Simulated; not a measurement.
The coordinates of a crystal:

```
CELL_PARAMETERS angstrom
2.79749 0.00000 0.00000
0.00000 2.79749 0.00000
0.00000 0.00000 3.90631
ATOMIC_POSITIONS crystal
Al 0.50000 0.50000 0.50000
Zn 0.00000 0.00000 0.00000
```

Q: Say what kind of structure these coordinates give.

A: Chemical formula AlZn. The structure has P4/mmm (No. 123) symmetry and a primitive tetragonal lattice. The arrangement is known as CuAu (L1₀) type. The cell comprises 1 formula unit: 1 Al, 1 Zn. About every Al there are eight Zn and four Al in a cuboctahedral arrangement (2.78 Å to Zn, 2.80 Å to Al). Zn is linked to eight Al and four Zn in a cuboctahedral arrangement (2.78 Å to Al, 2.80 Å to Zn). The bonds build a three-dimensional framework.

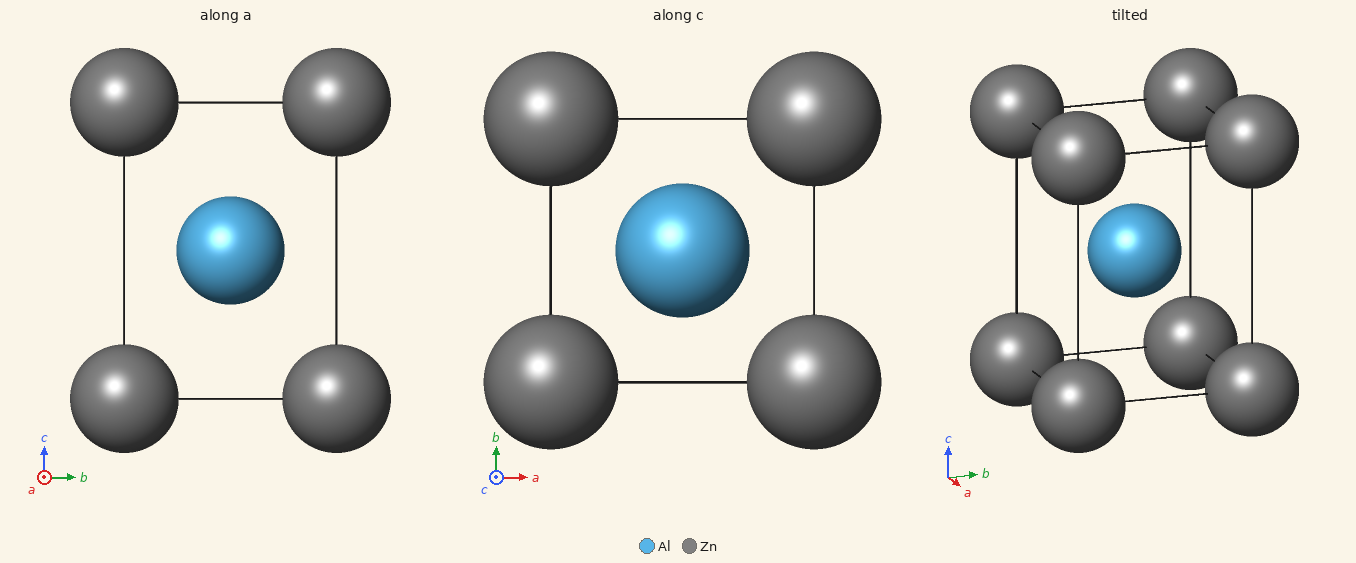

This spheres-only model is shown along the a axis, along the c axis and slightly off an axis. The conventional unit cell is drawn as a box. Colours: aluminium blue, zinc grey.

Origin of the cell: a structure listed in the Materials Project, with elements exchanged, so it need not be a known form of the compound. The picture shows the end point of a geometry optimisation with the program, DFT PBEsol, scalar-relativistic, plane waves, PAW.

Run time: the PBEsol cell relaxation behind this (2 atoms in its input) took 57 s (wall time) on one thread (processor not recorded). The command was `dft run input.yaml --threads 1 --pin off --max-ram 1331MiB --backend cpu --events-out ev --progress --plain --runs-dir out`. The program was a development build.
